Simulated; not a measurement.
**EuZn2Sb2: relaxing cell and atoms**

The task, for EuZn2Sb2: one run (relaxing cell and atoms).

Method: DFT r2SCAN, scalar-relativistic, plane waves, PAW.

**Measured values to compare with.**

The measurements described here were made on flux-grown single crystals. Single-crystal X-ray diffraction at 173 K gave a = 4.4852 ± 0.0004 Å and c = 7.593 ± 0.001 Å [1]. Another determination by the same technique gave a = 4.4873 ± 0.0005 Å and c = 7.612 ± 0.001 Å [2]. The two differ by 0.019 Å in c, far more than the quoted uncertainties, but by only 0.0021 Å in a. Thermal expansion and zero-point motion make the 173 K cell slightly larger than a static one.

The Eu moments order antiferromagnetically in zero field. Magnetometry places the Néel temperature near 13 K [1] and at 13.3 K [2, 3]. The spin direction is disputed: one study concluded from the magnetic anisotropy that the moments lie parallel and antiparallel to c [1], whereas another took the anisotropy of the low-field susceptibility to show alignment in the ab plane [3]. Calculations of the magnetic anisotropy therefore have no settled experimental reference in these results.

Curie–Weiss fits in the paramagnetic state gave effective moments per Eu of 7.93 ± 0.01 μB between 50 and 300 K [1], 7.95 μB with the field along c [3] and 7.88 μB with the field in the ab plane [2]. All are close to the free-ion value for Eu²⁺.

The magnetisation saturates at 7.2 μB per formula unit at 2 K for fields parallel and perpendicular to c [3], and at 6.59 μB per Eu at 1.72 K for in-plane fields above 3.4 T [2]. These values bracket the 7 μB expected for a half-filled 4f shell. They describe the field-polarised state, not the antiferromagnetic ground state.

A combined Debye–Einstein fit to the heat capacity gave a Debye temperature of 247.68 ± 0.07 K and an electronic coefficient of 0.0043 ± 0.0003 J mol⁻¹ K⁻² [3]. The Debye temperature is a parameter of that model, not a low-temperature elastic limit, and the electronic coefficient is a doubtful measure of the density of states at the Fermi level.

Sources

[1] "Properties of single crystalline AZn2Sb2 (A=Ca,Eu,Yb)" (2012, arXiv:1202.4004)
[2] "Observation of paramagnetic spin-degeneracy lifting in EuZn2Sb2" (2024, arXiv:2407.14481)
[3] "Large unconventional anomalous Hall effect arising from spin chirality within domain walls of an antiferromagnet EuZn$_2$Sb$_2$" (2024, arXiv:2402.05237)

Compared below:

“Observation of paramagnetic spin-degeneracy lifting in EuZn2Sb2”, 2024, arxiv:2407.14481 reports, for a bulk crystal of EuZn2Sb2: lattice constant a 4.4873 ± 0.0005 Å.

From “Properties of single crystalline AZn2Sb2 (A=Ca,Eu,Yb)”, 2012, arxiv:1202.4004, for a bulk crystal of EuZn2Sb2 at 173 K: lattice constant c 7.593 ± 0.001 Å.

How close the calculation comes is told below.

## Step 1: The system as given

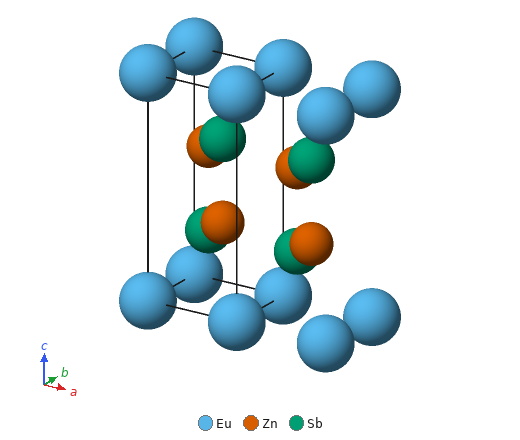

Start, viewed slightly off an axis; europium blue, zinc orange, antimony teal. 2×1×1 cells are drawn. Atoms on the faces are drawn again on the opposite ones.

Coordinates:

```xyz
5
Lattice="4.4850 0.0000 0.0000 -2.2425 3.8841 0.0000 0.0000 0.0000 7.5930" Properties=species:S:1:pos:R:3 pbc="T T T"
Eu    0.0000    0.0000    0.0000
Zn    0.0000    2.5894    4.8064
Zn    2.2425    1.2947    2.7866
Sb    0.0000    2.5894    2.0121
Sb    2.2425    1.2947    5.5809
```

## Step 2: Relaxing cell and atoms: EuZn2Sb2, moments +

The input, input.yaml:

```yaml
crystal:
  lattice:
    - [4.485, 0.0, 0.0]
    - [-2.2425, 3.884123936, 0.0]
    - [0.0, 0.0, 7.593]
  atoms:
    - { symbol: Eu, position: [0.0, 0.0, 0.0], spin: 7.0 }
    - { symbol: Zn, position: [0.3333333333, 0.6666666667, 0.633] }
    - { symbol: Zn, position: [0.6666666667, 0.3333333333, 0.367] }
    - { symbol: Sb, position: [0.3333333333, 0.6666666667, 0.265] }
    - { symbol: Sb, position: [0.6666666667, 0.3333333333, 0.735] }
magnetization:
  spin_polarized: true
scf:
  occupations: { method: gaussian, width: 0.05 }
output:
  forces: true
  stress: true
  eigenvalues: true
  populations: true
  write_density: true
  write_potential: true
  elf: true
  volumetric_format: npy
kpoints:
  mp_grid: { grid: [9, 9, 6] }
hamiltonian:
  xc: r2scan
relax:
  f_tol: 0.005
  max_steps: 60
  cell: { stress_tol: 0.03 }
```

Command:

```bash
dft run input.yaml --threads 2 --pin off --max-ram 6144MiB --backend cpu --events-out ev --progress --plain --runs-dir out
```

The program printed, shortened:

```text
Warning: RAYON_NUM_THREADS=2 ignored (pool sized by the plan → 2); use --threads N
Eu: projections on atomic orbitals take those of the free atom [Kr 4d10] 4f7 5s2 5p6 5d0 6s2, of charge +0.00 (hamiltonian.pseudopotentials.projection_atoms); the dataset's partial waves leave at most 1.0e-3 of an orbital's norm unspanned inside its sphere
[...]
Pseudopotentials: kind: paw
Pseudopotential: Eu, paw, valence charge 17, recommended cutoff 500 eV (meta_gga), Eu.paw
Pseudopotential: Zn, paw, valence charge 12, recommended cutoff 500 eV (meta_gga), Zn.paw
Pseudopotential: Sb, paw, valence charge 15, recommended cutoff 500 eV (meta_gga), Sb.paw
Functional definition: r2SCAN
[...]
Crystal: 5 atoms, lattice volume = 132.272 Å³
Basis set: ecut = 500 eV, 3369 PW (Γ), exchange–correlation on 144×144×240 points (64 copies of the dense FFT grid, shifted against one another)
Bands: 47, of which v1, the nominal top of the filled ones, is band 36 counted from 1 (35 counted from 0)
Symmetry: 12 space group operations
Space group: P-3m1 (ITA 164), of the structure as read, at distance tolerance 5.1e-5 Å
Magnetic group: BNS 164.85 (UNI 1315), of the structure as read, at distance tolerance 5.1e-5 Å
k-points: 62 of 486
[...]
Starting moments: Σ|m| = 7 μB on 1 of 5 sites
[...]
  atom   3  Zn    -0.00000000    -0.00000000    -0.00139733
  atom   4  Sb     0.00000000     0.00000000    -0.00093471
  atom   5  Sb     0.00000000    -0.00000000     0.00093471
[...]
--- Stress (GPa, compression-positive) ---
       -0.004663       0.000000       0.000000
        0.000000      -0.004663       0.000000
        0.000000       0.000000      -0.014044
  P = ⅓ Tr σ = -0.0078 GPa (-0.078 kbar)
--- Band table (eV; the first three rows and the last of 124) ---
[...]
--- Relaxed structure (5 steps of the walk, 5 accepted, 1 SCFs on fresh bases) ---
  F+E_penalty+E_count = -28432.81153500 eV   max|allowed force component| = 1.397e-3 eV/Å   (the final SCF, on the basis selected at the relaxed cell)
  cell:  # Å, volume = 131.8820 Å³
    - [4.506153756807501, 1.0848155616659919e-32, -4.3545841711398705e-18]
    - [-2.2530768784037507, 3.902443626753981, 2.177292085569932e-18]
    - [-7.372209054927764e-18, 2.2482478371374115e-33, 7.499680538289263]
  atoms:
    - { symbol: Eu, position: [1.9377687401064813e-35, 5.289031214940451e-35, 5.795634610449096e-70] }
    - { symbol: Zn, position: [0.3333333333333333, 0.6666666666666666, 0.6371268391470415] }
    - { symbol: Zn, position: [0.6666666666666666, 0.3333333333333333, 0.36287316085295884] }
    - { symbol: Sb, position: [0.3333333333333333, 0.6666666666666666, 0.2662983138418253] }
    - { symbol: Sb, position: [0.6666666666666666, 0.3333333333333333, 0.7337016861581748] }
--- Löwdin populations: 5 sites ---
  site symbol       q [e]    m [muB]
     0     Eu     17.0023     7.0824
     1     Zn     10.8161     0.0023
     2     Zn     10.8161     0.0023
     3     Sb     15.9570    -0.0589
     4     Sb     15.9570    -0.0589
  spilling = 0.006361 (of n_electrons = 71.000000)
```

Run time: 6.2 min. Hardware: 2 threads of Intel Xeon Platinum 8488C (Sapphire Rapids), shared host; peak memory 1.3 GiB.

Step by step:

```
step  E - E(step 1) (eV/cell)  largest force component (eV/Å)  pressure (GPa)  volume (Å³)
   1                   0.0000                          0.0990           -0.13       132.27
   2                  -0.0043                          0.1127           -0.06       132.28
   3                  -0.0063                          0.0100           -0.04       131.96
   4                  -0.0064                          0.0050           -0.01       131.88
   5                  -0.0064                          0.0014           -0.01       131.88
   6                  -0.0063                          0.0014           -0.01       131.88
```

Step 1 is the start. Step 6 repeats the geometry before it on a plane-wave basis chosen anew for that cell, so its energy need not be comparable with the rows above.

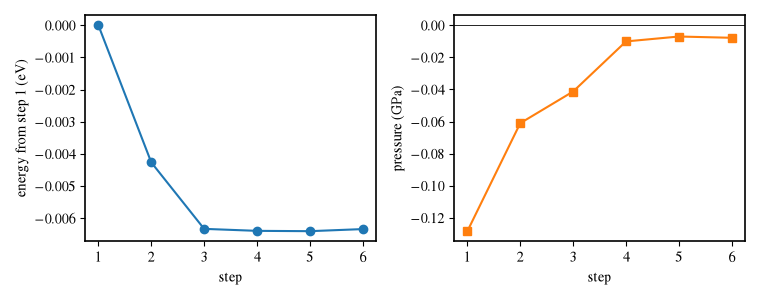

Energy and pressure along the relaxation.

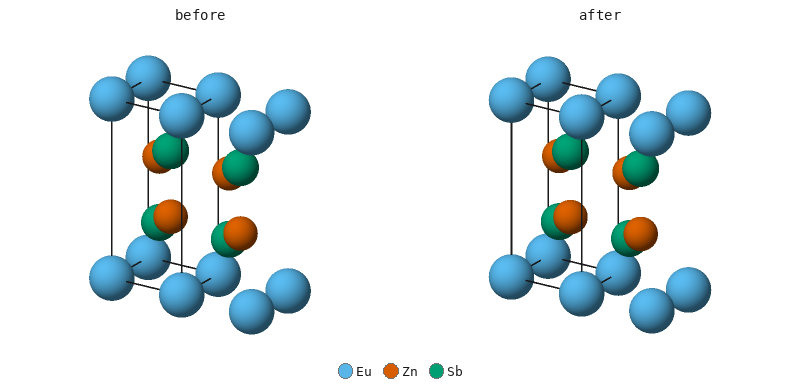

Before and after, at one scale.

|  | before | after | change |
| --- | --- | --- | --- |
| a (Å) | 4.485 | 4.506 | +0.5 % |
| b (Å) | 4.485 | 4.506 | +0.5 % |
| c (Å) | 7.593 | 7.500 | -1.2 % |
| volume (Å³/atom) | 26.45 | 26.38 | -0.3 % |
| shortest distance (Å) | 2.703 | 2.701 | -0.1 % |
| space group (0.01 Å) | P-3m1 | P-3m1 | same |

The run keeps the 12 symmetry operations of the start, so it could not have lowered the symmetry.

Per atom:

| atom | moment in the atom's sphere (μB) | Löwdin electrons |
| --- | --- | --- |
| Eu1 | 6.89 | 17.00 |
| Zn2 | 0.00 | 10.82 |
| Zn3 | 0.00 | 10.82 |
| Sb4 | -0.03 | 15.96 |
| Sb5 | -0.03 | 15.96 |

The Löwdin counts miss 0.45 of the 71 electrons, which the atomic orbitals do not span, so they are no charges.

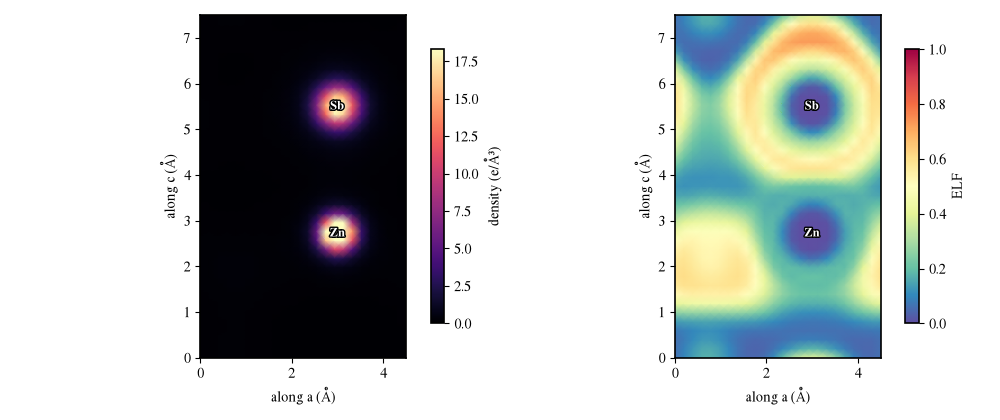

Density (left) and ELF (right) in a lattice plane of the grid's cell (edges 4.51 and 7.50 Å, at 0.333 of the third edge), which holds Zn and Sb. Only atoms in the plane are labelled; the density scale stops at 18.31 e/Å³. Both are smooth fields of the valence electrons: close to the nuclei they are not physical.

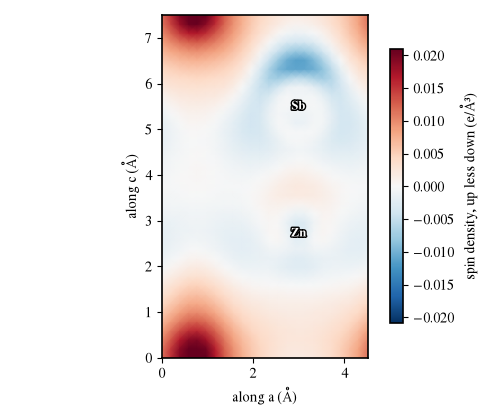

Spin density in a lattice plane of the grid's cell (edges 4.51 and 7.50 Å, at 0.333 of the third edge), which holds Zn and Sb.

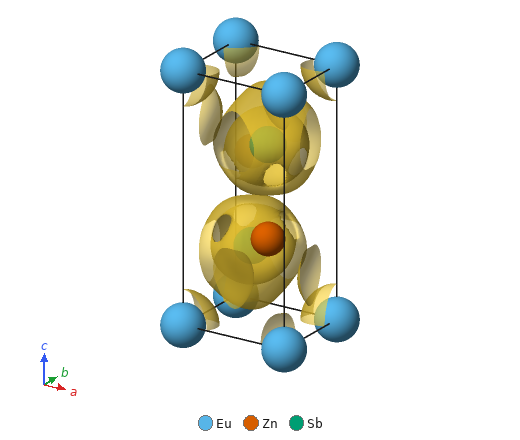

Surface of ELF = 0.54, drawn in one cell.

Outside the cores ELF peaks at 0.73 beside Sb, off the lines to its neighbours, 1.4 Å from Sb; 0.60 on the Sb–Zn line, 1.4 Å from Sb.

## Step 3: The runs side by side

```
step  volume (Å³/atom)  pressure (GPa)  energy (eV)  gap on the mesh (eV)  moment (μB/cell)  largest site moment (μB)     time
   2             26.38             0.0   -28432.811                  0.00              6.98                      6.89  6.2 min
```

```
            quantity                                                                       value
relaxed cell, step 2  a = 4.506 Å, b = 4.506 Å, c = 7.500 Å, α = 90.00°, β = 90.00°, γ = 120.00°
```

**Reading.** A measured lattice constant a of EuZn2Sb2 is 4.4873 Å (“Observation of paramagnetic spin-degeneracy lifting in EuZn2Sb2”, 2024, arxiv:2407.14481); the calculated 4.506 Å misses it by +0.4 %. 2 values of this kind are on record (4.4852 to 4.4873 Å); this one was drawn at random, those with a stated uncertainty first. Measured lattice constant c of EuZn2Sb2: 7.593 Å (173 K; “Properties of single crystalline AZn2Sb2 (A=Ca,Eu,Yb)”, 2012, arxiv:1202.4004). This calculation gives 7.500 Å (-1.2 %). 2 values of this kind are on record (7.593 to 7.612 Å); this one was drawn at random, those with a stated uncertainty first. That is the cell relaxed with r2SCAN, without thermal expansion or zero-point motion. Other magnetic orders or occupations could lie lower; they were not searched in full. The runs treat Eu, Sb without spin-orbit coupling.
